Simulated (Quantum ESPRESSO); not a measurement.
# Angle-resolved view of the (100) face of hcp Be (16-atom slab), part 4 of 5

Aim: the bands that angle-resolved photoemission would see on the (100) face of hcp Be (16-atom slab), and the vacuum level.

Quantum ESPRESSO 7.5; DFT, PBEsol, plane waves, ultrasoft GBRV pseudopotentials, scalar-relativistic.

So far. Step 2 (The crystal that the slab is cut from): The run ends at a pressure of -4.15 GPa.

## 6. Projected DOS and spectra

projwfc.x splits the states by atom and shell, which the spectra need, since each shell has its own cross section.

projwfc.in reads:

```
&projwfc
  prefix = 'pes'
  outdir = './tmp'
  filpdos = 'pes'
  ngauss = 0
  degauss = 0.01102
  DeltaE = 0.05
  Emin = -27.41
  Emax = 14.59
/
```

Command:

```sh
$ OMP_NUM_THREADS=1 mpirun -n 4 projwfc.x -in projwfc.in > projwfc.out
```

The log of the run:

```text
[banner, memory and clock lines left out]
Program PROJWFC v.7.5 starts

          URL

     ./tmp/pes.save/

     IMPORTANT: XC functional enforced from input :
     Exchange-correlation= PBESOL
                           (   1   4  10   8   0   0   0)
     Any further DFT definition will be discarded
     Please, verify this is what you really want

     negative rho (up, down):  1.011E-04 0.000E+00

     Gaussian broadening (read from input): ngauss,degauss=   0    0.011020

     Calling projwave ....
     one sub-group per band group will be used

     linear algebra parallelized on   4 procs

  Problem Sizes
  natomwfc =           80
  nx       =           40
  nbnd     =           45
  nkstot   =           54
  npwx     =         1720
  nkb      =          224

     Atomic states used for projection
     (read from pseudopotential files):

     state #   1: atom   1 (Be ), wfc  1 (l=0 m= 1)
     state #   2: atom   1 (Be ), wfc  2 (l=0 m= 1)
     state #   3: atom   1 (Be ), wfc  3 (l=1 m= 1)
     state #   4: atom   1 (Be ), wfc  3 (l=1 m= 2)
     state #   5: atom   1 (Be ), wfc  3 (l=1 m= 3)
     state #   6: atom   2 (Be ), wfc  1 (l=0 m= 1)
     state #   7: atom   2 (Be ), wfc  2 (l=0 m= 1)
     state #   8: atom   2 (Be ), wfc  3 (l=1 m= 1)
     state #   9: atom   2 (Be ), wfc  3 (l=1 m= 2)
     state #  10: atom   2 (Be ), wfc  3 (l=1 m= 3)
     state #  11: atom   3 (Be ), wfc  1 (l=0 m= 1)
     state #  12: atom   3 (Be ), wfc  2 (l=0 m= 1)
     state #  13: atom   3 (Be ), wfc  3 (l=1 m= 1)
     state #  14: atom   3 (Be ), wfc  3 (l=1 m= 2)
     state #  15: atom   3 (Be ), wfc  3 (l=1 m= 3)
     state #  16: atom   4 (Be ), wfc  1 (l=0 m= 1)
[...]
state #  73: atom  15 (Be ), wfc  3 (l=1 m= 1)
     state #  74: atom  15 (Be ), wfc  3 (l=1 m= 2)
     state #  75: atom  15 (Be ), wfc  3 (l=1 m= 3)
     state #  76: atom  16 (Be ), wfc  1 (l=0 m= 1)
     state #  77: atom  16 (Be ), wfc  2 (l=0 m= 1)
     state #  78: atom  16 (Be ), wfc  3 (l=1 m= 1)
     state #  79: atom  16 (Be ), wfc  3 (l=1 m= 2)
     state #  80: atom  16 (Be ), wfc  3 (l=1 m= 3)

 k =   0.0000000000  0.0000000000  0.0000000000
==== e(   1) =   -96.41658 eV ====
     psi = 0.452*[#  36]+0.452*[#  41]+0.011*[#  26]+0.011*[#  51]+0.009*[#  33]
          +0.009*[#  48]+0.009*[#  31]+0.009*[#  46]+0.007*[#  28]+0.007*[#  53]
          +0.005*[#  32]+0.005*[#  47]+0.002*[#  23]+0.002*[#  38]+0.002*[#  43]
          +0.002*[#  58]+0.001*[#  27]+0.001*[#  52]
    |psi|^2 = 1.000
==== e(   2) =   -96.40658 eV ====
     psi = 0.461*[#  36]+0.461*[#  41]+0.023*[#  26]+0.023*[#  51]+0.006*[#  38]
          +0.006*[#  43]+0.003*[#  31]+0.003*[#  46]+0.002*[#  28]+0.002*[#  53]
          +0.001*[#  37]+0.001*[#  42]+0.001*[#  33]+0.001*[#  48]
    |psi|^2 = 1.000
==== e(   3) =   -96.39087 eV ====
     psi = 0.467*[#  26]+0.467*[#  51]+0.011*[#  36]+0.011*[#  41]+0.004*[#  18]
          +0.004*[#  63]+0.004*[#  33]+0.004*[#  48]+0.003*[#  38]+0.003*[#  43]
          +0.002*[#  22]+0.002*[#  57]+0.002*[#  37]+0.002*[#  42]+0.001*[#  21]
          +0.001*[#  23]+0.001*[#  56]+0.001*[#  58]
    |psi|^2 = 1.000
==== e(   4) =   -96.39051 eV ====
     psi = 0.452*[#  26]+0.452*[#  51]+0.028*[#  36]+0.028*[#  41]+0.005*[#  38]
          +0.005*[#  43]+0.004*[#  18]+0.004*[#  63]+0.004*[#  33]+0.004*[#  48]
          +0.002*[#  22]+0.002*[#  57]+0.001*[#  21]+0.001*[#  56]+0.001*[#  23]

    |psi|^2 = 1.000
==== e(   5) =   -96.35322 eV ====
     psi = 0.486*[#   1]+0.486*[#  76]+0.006*[#  13]+0.006*[#  68]+0.004*[#   7]
          +0.004*[#  72]+0.001*[#   8]+0.001*[#  73]+0.001*[#  12]+0.001*[#  67]

    |psi|^2 = 1.000
==== e(   6) =   -96.35317 eV ====
     psi = 0.486*[#   1]+0.486*[#  76]+0.006*[#  13]+0.006*[#  68]+0.004*[#   7]
          +0.004*[#  72]+0.001*[#   8]+0.001*[#  73]+0.001*[#  12]+0.001*[#  67]

    |psi|^2 = 1.000
==== e(   7) =   -96.32988 eV ====
     psi = 0.477*[#  31]+0.477*[#  46]+0.009*[#  38]+0.009*[#  43]+0.004*[#  26]
          +0.004*[#  51]+0.003*[#  36]+0.003*[#  41]+0.003*[#  23]+0.003*[#  58]
          +0.001*[#  28]+0.001*[#  53]+0.001*[#  32]+0.001*[#  47]
    |psi|^2 = 1.000
==== e(   8) =   -96.32883 eV ====
     psi = 0.472*[#  31]+0.472*[#  46]+0.010*[#  36]+0.010*[#  41]+0.005*[#  37]
          +0.005*[#  42]+0.004*[#  23]+0.004*[#  58]+0.003*[#  26]+0.003*[#  51]
          +0.002*[#  28]+0.002*[#  53]
    |psi|^2 = 1.000
==== e(   9) =   -96.23581 eV ====
     psi = 0.395*[#  21]+0.395*[#  56]+0.047*[#  11]+0.047*[#  66]+0.032*[#  16]
          +0.032*[#  61]+0.004*[#  13]+0.004*[#  68]+0.003*[#  33]+0.003*[#  48]
          +0.003*[#  27]+0.003*[#  28]+0.003*[#  52]+0.003*[#  53]+0.002*[#  26]
          +0.002*[#  51]+0.002*[#   8]+0.002*[#  73]+0.001*[#  32]+0.001*[#  47]
          +0.001*[#  23]+0.001*[#  58]+0.001*[#  12]+0.001*[#  67]
    |psi|^2 = 1.000
==== e(  10) =   -96.23571 eV ====
     psi = 0.395*[#  21]+0.395*[#  56]+0.045*[#  11]+0.045*[#  66]+0.032*[#  16]
          +0.032*[#  61]+0.005*[#  33]+0.005*[#  48]+0.004*[#  13]+0.004*[#  68]
          +0.004*[#  28]+0.004*[#  53]+0.002*[#  26]+0.002*[#  51]+0.002*[#  27]
[...]
|psi|^2 = 1.000
==== e(  11) =   -96.22087 eV ====
     psi = 0.227*[#  11]+0.227*[#  66]+0.169*[#  16]+0.169*[#  61]+0.084*[#  21]
[...]
+0.002*[#  57]+0.001*[#  28]+0.001*[#  53]
    |psi|^2 = 1.000
==== e(  12) =   -96.22084 eV ====
     psi = 0.227*[#  11]+0.227*[#  66]+0.168*[#  16]+0.168*[#  61]+0.085*[#  21]
[...]
+0.002*[#  78]+0.001*[#  28]+0.001*[#  53]
    |psi|^2 = 1.000
==== e(  13) =   -96.20232 eV ====
     psi = 0.281*[#  16]+0.281*[#  61]+0.209*[#  11]+0.209*[#  66]+0.003*[#  12]
[...]
|psi|^2 = 1.000
==== e(  14) =   -96.20224 eV ====
     psi = 0.282*[#  16]+0.282*[#  61]+0.208*[#  11]+0.208*[#  66]+0.003*[#  12]
[...]
|psi|^2 = 1.000
==== e(  15) =   -95.76101 eV ====
     psi = 0.486*[#   6]+0.486*[#  71]+0.004*[#  18]+0.004*[#  63]+0.004*[#   2]
          +0.004*[#  77]+0.003*[#  13]+0.003*[#  68]
    |psi|^2 = 1.000
==== e(  16) =   -95.76093 eV ====
     psi = 0.486*[#   6]+0.486*[#  71]+0.004*[#  18]+0.004*[#  63]+0.003*[#   2]
          +0.003*[#  77]+0.003*[#  13]+0.003*[#  68]
    |psi|^2 = 1.000
[...]
+0.002*[#  31]+0.002*[#  46]+0.001*[#   6]+0.001*[#  71]
[...]
+0.002*[#  68]+0.002*[#  76]
[...]
+0.001*[#  36]+0.001*[#  41]+0.001*[#  61]
[...]
+0.003*[#  47]
[...]
+0.002*[#  78]+0.001*[#  36]+0.001*[#  41]
[...]
+0.001*[#  51]
[...]
+0.005*[#  80]
[...]
+0.001*[#  13]+0.001*[#  68]
[...]
+0.008*[#  45]
[...]
+0.002*[#  47]
[...]
+0.041*[#   5]+0.041*[#  80]+0.009*[#  25]+0.009*[#  60]
[...]
+0.020*[#  65]
[...]
+0.007*[#  53]+0.005*[#  12]+0.005*[#  67]
[...]
+0.005*[#  70]
[...]
+0.007*[#  22]+0.007*[#  57]+0.004*[#  37]+0.004*[#  42]
[...]
+0.002*[#  55]
[...]
+0.001*[#  47]
[...]
+0.003*[#  77]+0.002*[#   8]+0.002*[#  73]
[...]
+0.002*[#  58]+0.002*[#  78]
[...]
+0.008*[#  57]+0.002*[#  38]+0.002*[#  43]
[...]
+0.041*[#  40]+0.041*[#  45]+0.024*[#  25]+0.024*[#  60]
[...]
+0.012*[#  75]
[...]
+0.001*[#  58]+0.001*[#  66]
[...]
+0.001*[#  58]
[...]
+0.001*[#  32]+0.001*[#  47]
[...]
+0.002*[#  42]+0.002*[#  48]
[...]
+0.001*[#  53]+0.001*[#   1]+0.001*[#  76]
[...]
k =   0.0000000000  0.0637603834  0.0000000000
[...]
+0.001*[#  27]+0.001*[#  52]
[...]
+0.001*[#  37]+0.001*[#  42]+0.001*[#  33]+0.001*[#  48]
[...]
+0.001*[#  60]+0.001*[#  23]+0.001*[#  58]
[...]
+0.001*[#  12]+0.001*[#  67]
[...]
+0.001*[#  28]+0.001*[#  53]+0.001*[#  32]+0.001*[#  47]
[...]
+0.002*[#  28]+0.002*[#  53]+0.001*[#  40]+0.001*[#  45]
[...]
+0.001*[#  65]
[...]
+0.001*[#  30]+0.001*[#  55]+0.001*[#  20]+0.001*[#  65]
[...]
+0.002*[#  57]+0.001*[#  28]+0.001*[#  53]
[...]
+0.002*[#  57]+0.001*[#  28]+0.001*[#  53]
[...]
+0.002*[#  11]+0.002*[#  66]+0.001*[#  10]+0.001*[#  75]
[...]
+0.002*[#  46]+0.001*[#   6]+0.001*[#  71]
[...]
+0.002*[#   1]+0.002*[#  76]+0.001*[#  13]+0.001*[#  68]
[...]
+0.002*[#  55]
[...]
+0.001*[#  21]+0.001*[#  56]+0.001*[#  36]+0.001*[#  41]
[...]
+0.001*[#  26]+0.001*[#  51]
[...]
+0.001*[#  48]
[...]
+0.002*[#  33]+0.002*[#  48]+0.001*[#  17]+0.001*[#  62]
[...]
+0.001*[#  53]+0.001*[#  65]
[...]
+0.001*[#  63]
[...]
+0.001*[#  60]+0.001*[#  72]+0.001*[#  30]+0.001*[#  55]
[...]
+0.001*[#  50]
[...]
+0.002*[#  40]+0.002*[#  45]
[...]
+0.002*[#   8]+0.002*[#  73]
[...]
k =   0.0000000000  0.1275207668  0.0000000000
[...]
+0.001*[#  53]+0.001*[#  57]
[...]
+0.001*[#  63]+0.001*[#  57]
[...]
+0.001*[#  28]+0.001*[#  53]
[...]
k =   0.0000000000  0.1912811502  0.0000000000
[...]
+0.015*[#  38]+0.015*[
[... cut ...]
[...]
+0.001*[#  76]
[...]
+0.001*[#  76]
[...]
+0.002*[#  71]
[...]
+0.002*[#   6]+0.002*[#  71]+0.001*[#   8]+0.001*[#  73]
[...]
+0.001*[#  12]+0.001*[#  24]+0.001*[#  59]+0.001*[#  67]
[...]
+0.007*[#  39]+0.007*[#  44]+0.001*[#   7]+0.001*[#  72]
[...]
+0.002*[#   3]+0.002*[#  78]+0.001*[#  22]+0.001*[#  57]
[...]
+0.001*[#  37]+0.001*[#  42]
[...]
+0.004*[#   7]+0.004*[#  72]+0.002*[#  39]+0.002*[#  44]
[...]
+0.004*[#  22]+0.004*[#  57]+0.003*[#  29]+0.003*[#  54]
[...]
+0.005*[#   7]+0.005*[#  72]
[...]
+0.001*[#  38]+0.001*[#  43]+0.001*[#  14]+0.001*[#  69]
[...]
+0.003*[#   9]+0.003*[#  74]
[...]
k =  -0.5000000000  0.0637603834  0.0000000000
[...]
psi = 0.490*[#  36]+0.490*[#  41]+0.008*[#  37]+0.008*[#  42]
[...]
+0.001*[#  33]+0.001*[#  48]
[...]
+0.004*[#  77]
[...]
+0.004*[#  77]
[...]
+0.005*[#  47]+0.003*[#  26]+0.003*[#  51]
[...]
+0.003*[#  64]+0.001*[#   4]+0.001*[#  79]
[...]
+0.003*[#  64]+0.001*[#   4]+0.001*[#  79]
[...]
+0.005*[#  62]+0.003*[#  14]+0.003*[#  69]
[...]
+0.005*[#  62]+0.003*[#  14]+0.003*[#  69]
[...]
+0.004*[#  79]
[...]
+0.004*[#  79]
[...]
+0.001*[#  66]+0.001*[#  70]
[...]
+0.002*[#  26]+0.002*[#  51]
[...]
+0.001*[#  45]+0.001*[#  80]
[...]
|psi|^2 = 0.998
==== e(  24) =    -0.91585 eV ====
     psi = 0.176*[#   4]+0.176*[#  79]+0.058*[#  24]+0.058*[#  59]+0.051*[#   7]
[...]
+0.001*[#   6]+0.001*[#  71]+0.001*[#  35]+0.001*[#  50]
    |psi|^2 = 0.995
==== e(  25) =    -0.69298 eV ====
     psi = 0.224*[#   4]+0.224*[#  79]+0.066*[#  24]+0.066*[#  59]+0.064*[#  13]
[...]
+0.001*[#  71]+0.001*[#   8]+0.001*[#  73]
    |psi|^2 = 0.994
==== e(  26) =    -0.03832 eV ====
     psi = 0.121*[#  29]+0.121*[#  54]+0.076*[#  34]+0.076*[#  49]+0.059*[#  18]
[...]
+0.002*[#  78]+0.001*[#   5]+0.001*[#  80]
    |psi|^2 = 0.998
==== e(  27) =     0.39559 eV ====
     psi = 0.119*[#  39]+0.119*[#  44]+0.109*[#   4]+0.109*[#  79]+0.076*[#  28]
[...]
+0.002*[#  70]
    |psi|^2 = 0.996
==== e(  28) =     0.89638 eV ====
     psi = 0.117*[#   9]+0.117*[#  74]+0.093*[#  34]+0.093*[#  49]+0.062*[#  18]
[...]
|psi|^2 = 0.998
==== e(  29) =     1.45046 eV ====
     psi = 0.125*[#  19]+0.125*[#  64]+0.094*[#   4]+0.094*[#  79]+0.074*[#  24]
[...]
+0.008*[#  32]+0.008*[#  47]+0.007*[#  10]+0.007*[#  75]+0.006*[#  39]
          +0.006*[#  44]+0.006*[#  12]+0.006*[#  67]
    |psi|^2 = 0.997
==== e(  30) =     2.05768 eV ====
     psi = 0.164*[#   9]+0.164*[#  74]+0.084*[#  14]+0.084*[#  69]+0.063*[#  23]
          +0.063*[#  58]+0.046*[#  38]+0.046*[#  43]+0.040*[#  29]+0.040*[#  54]
          +0.030*[#   2]+0.030*[#  77]+0.019*[#  20]+0.019*[#  65]+0.013*[#  37]
          +0.013*[#  42]+0.011*[#   5]+0.011*[#  80]+0.008*[#  17]+0.008*[#  62]
          +0.006*[#  34]+0.006*[#  49]+0.006*[#  25]+0.006*[#  60]+0.004*[#  18]
          +0.004*[#  63]+0.003*[#  40]+0.003*[#  45]+0.002*[#  22]+0.002*[#  57]
          +0.002*[#   3]+0.002*[#  78]
    |psi|^2 = 0.998
==== e(  31) =     2.42131 eV ====
     psi = 0.114*[#  39]+0.114*[#  44]+0.093*[#  24]+0.093*[#  59]+0.080*[#  19]
          +0.080*[#  64]+0.046*[#   4]+0.046*[#  79]+0.042*[#   8]+0.042*[#  73]
          +0.033*[#  35]+0.033*[#  50]+0.027*[#  30]+0.027*[#  55]+0.023*[#  28]
          +0.023*[#  53]+0.020*[#  15]+0.020*[#  70]+0.009*[#  33]+0.009*[#
```

It took 4.1 s on 4 MPI ranks of Arm Neoverse V1, shared host; 17 s of CPU time.

This step gave:

```yaml
zero_of_energy: Fermi level
share_of_occupied_states_in_no_projected_shell: 0.004 of the occupied states in the window
dos_at_the_fermi_level: 1.939 states/eV/cell
```

The DOS has structure finer than the step of the table below, so its rows give means over 1 eV, whole bins alone (the curve runs from -12.9 to 3.97 eV). Peaks (eV: height): total -8.0: 2.91, -5.2: 4.09, -3.3: 5.04, -2.3: 4.98, 2.6: 6.62; Be 2p -5.2: 3.29, -4.4: 3.61, -3.9: 3.83, -3.3: 4.34, -2.3: 4.43, 0.3: 2.22, 2.6: 4.77; Be 2s -8.0: 0.853, -7.3: 0.792, -3.3: 0.672, 2.0: 1.87, 2.6: 1.73.

Table of DOS by E, zero at the Fermi level; means over each step; values in states/eV/cell:

| E (eV) | total | Be 2p | Be 2s |
| --- | --- | --- | --- |
| -12 | 1.3e-5 | 0 | 1.1e-5 |
| -11 | 0.401 | 0.128 | 0.273 |
| -10 | 1.27 | 0.681 | 0.586 |
| -9 | 1.90 | 1.23 | 0.665 |
| -8 | 2.26 | 1.60 | 0.660 |
| -7 | 2.78 | 2.07 | 0.706 |
| -6 | 3.13 | 2.44 | 0.688 |
| -5 | 3.56 | 2.92 | 0.627 |
| -4 | 4.03 | 3.45 | 0.567 |
| -3 | 4.55 | 3.96 | 0.555 |
| -2 | 4.36 | 3.95 | 0.381 |
| -1 | 2.74 | 2.57 | 0.163 |
| 0 | 2.06 | 1.82 | 0.228 |
| 1 | 2.58 | 2.23 | 0.333 |
| 2 | 4.62 | 3.31 | 1.24 |
| 3 | 4.49 | 3.32 | 1.08 |

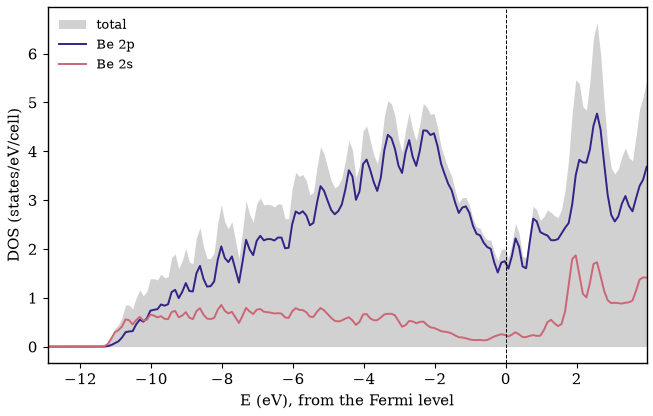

DOS, plotted against E.

This run's widths, added to any smearing of the DOS itself: Gaussian 0.1 eV, Lorentzian 0.2 eV plus 0.08 an eV of depth. Intensity against binding energy, zero at the Fermi level; values in % of the maximum within 13 eV:

| binding energy (eV) | 21.2 eV | 60 eV | 1486.7 eV | 8047.8 eV |
| --- | --- | --- | --- | --- |
| -1 | 3.22 | 3.15 | 3.03 | 2.89 |
| 0 | 31.7 | 35.5 | 24.7 | 21.8 |
| 1 | 61.5 | 49.5 | 31.6 | 29.2 |
| 2 | 95.1 | 84.8 | 63.9 | 59.5 |
| 3 | 91.7 | 95.2 | 88.9 | 81.7 |
| 4 | 76.2 | 79.2 | 91.7 | 87.3 |
| 5 | 65.7 | 67.7 | 94.6 | 93.3 |
| 6 | 58.4 | 63.6 | 99.0 | 99.2 |
| 7 | 51.0 | 56.6 | 97.2 | 98.8 |
| 8 | 42.4 | 47.2 | 91.2 | 94.0 |
| 9 | 32.8 | 36.4 | 82.2 | 86.2 |
| 10 | 22.0 | 24.0 | 67.4 | 72.5 |
| 11 | 9.82 | 10.3 | 35.2 | 39.0 |
| 12 | - | 3.66 | 10.4 | 11.3 |

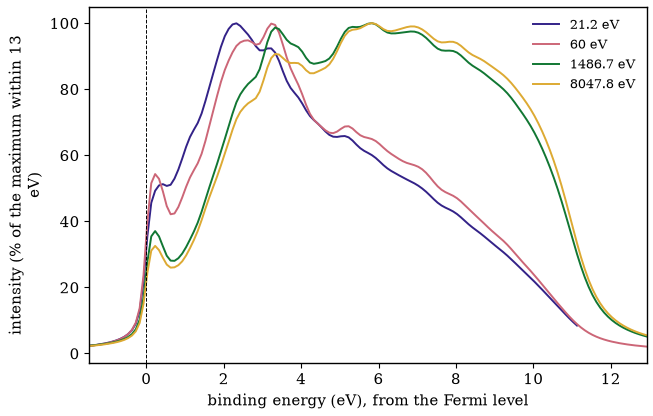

Intensity against binding energy.

Maxima picked by a test of local sharpness, so broad peaks and shoulders can be missing; peaks within 0.45 eV of a curve's cut are left out. Valence peaks, by row:

| photon energy (eV) | binding energy (eV) | height (% of the maximum within 13 eV) | main shell | its share (%) |
| --- | --- | --- | --- | --- |
| 21.2 | 3.203 | 92.48 | Be 2p | 75.7 |
| 21.2 | 2.303 | 100 | Be 2p | 83.86 |
| 21.2 | 0.4028 | 51.34 | Be 2p | 85.07 |
| 60 | 5.203 | 68.86 | Be 2s | 68.4 |
| 60 | 3.253 | 100 | Be 2s | 60.34 |
| 60 | 2.603 | 94.82 | Be 2p | 52.52 |
| 60 | 0.2028 | 54.3 | Be 2p | 51.13 |
| 1487 | 6.853 | 97.48 | Be 2s | 97.92 |
| 1487 | 5.803 | 100 | Be 2s | 97.52 |
| 1487 | 3.353 | 98.73 | Be 2s | 96.06 |
| 1487 | 0.2028 | 37.17 | Be 2s | 94.83 |
| 8048 | 6.853 | 99.02 | Be 2s | 99.58 |
| 8048 | 5.853 | 100 | Be 2s | 99.49 |
| 8048 | 3.353 | 90.78 | Be 2s | 99.15 |
| 8048 | 0.2028 | 32.65 | Be 2s | 98.92 |

Window up to 4.0 eV. Shell moments, by row:

| element | shell | occupied states an atom | centre of occupied part (eV) | rms width of occupied part (eV) | centre up to the window's top (eV) | rms width up to the window's top (eV) |
| --- | --- | --- | --- | --- | --- | --- |
| Be | 2s | 0.3738 | -6.222 | 2.783 | -3.047 | 4.782 |
| Be | 2p | 1.618 | -4.333 | 2.561 | -2.319 | 3.747 |

The broadened DOS, unweighted empty DOS by E, zero at the Fermi level; read off at these points:

| E (eV) | broadened DOS, unweighted empty DOS (states/eV/cell) |
| --- | --- |
| -0.93 | 1.4e-5 |
| -0.63 | 0.00317 |
| -0.23 | 0.280 |
| -0.03 | 0.914 |
| 0.07 | 1.32 |
| 0.37 | 2.08 |
| 0.77 | 2.50 |
| 1.07 | 2.70 |
| 1.37 | 2.82 |
| 1.67 | 3.57 |
| 2.07 | 5.01 |
| 2.37 | 5.55 |
| 2.47 | 5.66 |
| 2.67 | 5.38 |
| 3.07 | 3.97 |
| 3.37 | 3.93 |

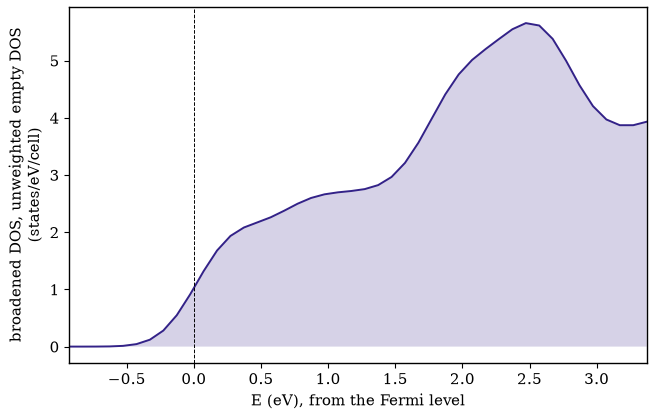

Broadened DOS, unweighted empty DOS, plotted against E.

Recipe: projected DOS times atomic cross section and asymmetry factor (linear light, 54.7° from the polarisation), occupied states only, Fermi edge at 77 K, a Lorentzian width of 0.2 eV growing by 0.08 eV per eV of binding energy, and a resolution of 0.1 eV. Each atom is damped by exp[−depth/(λ cos θ)], θ = 75° from the normal, λ from the universal curve. Curves are cut 10 eV under the photon energy, above any shell that the free atom's threshold puts out of reach, or at the lower edge of the window: 11.2 eV at 21.2 eV, 13 eV at 60 eV, 13 eV at 1486.7 eV and 13 eV at 8047.8 eV. Matrix elements of the solid and inelastic losses aren't modelled, nor non-dipole terms, which matter above 3 keV.

Share of each shell in the spectrum's area (%), by photon energy:

| shell | 21.2 eV | 60 eV | 1486.7 eV | 8047.8 eV |
| --- | --- | --- | --- | --- |
| Be 2s | 28.0 | 60.9 | 97.0 | 99.4 |
| Be 2p | 72.0 | 39.1 | 3.0 | 0.6 |

The DOS rests on a finite mesh, so a small value at the Fermi level is uncertain. At the Fermi level the DOS is 1.94 states/eV a cell, and on the broadened curves Be 2p holds 87 % of the total there.

[end of part 4 of 5]

[Logs are printed without paths, hosts, clocks, repeated set-up lines and the standing remarks that a program may print on its own settings, such as how far it seeks lower states.]

[Hosts, paths, dates, database ids (printed as entryN), source tags and the programs' standing remarks are cut or masked in the printed files.]

[Maps of the electrostatic potential energy from the unnamed code leave out the sawtooth potential of an applied field or a dipole correction, so their vacuum need not be flat; work functions include it.]
